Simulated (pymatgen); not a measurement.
# X-ray and neutron powder patterns of Cs

Cs (space group Im3̄m, No. 229); a = 6.067 Å. The two patterns below are simulations from the same structure, for Cu Kα radiation (1.5418 Å) and neutrons of 1.5402 Å (without magnetic scattering). The axis Q = 4π sin θ/λ doesn’t depend on the wavelength, so lines of the same planes stand at the same place.

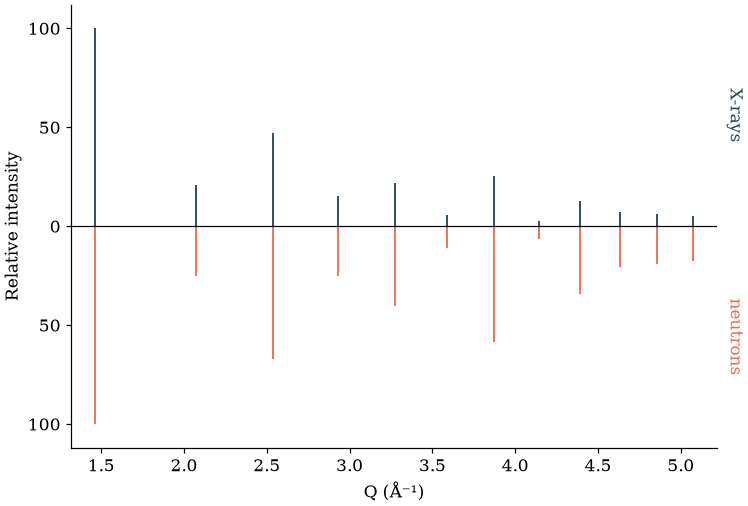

(110), at d = 4.290 Å, is the strongest line with both in the range shown. (321) goes from 25 % with X-rays to 58 % with neutrons. The X-ray pattern was computed with the atoms at rest, the neutron pattern with a B factor of 0.6 Å². Both patterns are scaled to their strongest line in the range shown; lines under about 1 % are missing.

Measured cost of the runs behind these results (pymatgen, Cs), all on 1 thread of Arm Neoverse N1, shared host:

| run | wall time |
| --- | --- |
| X-ray powder pattern | 2.9 s |
| neutron powder pattern | 2.6 s |
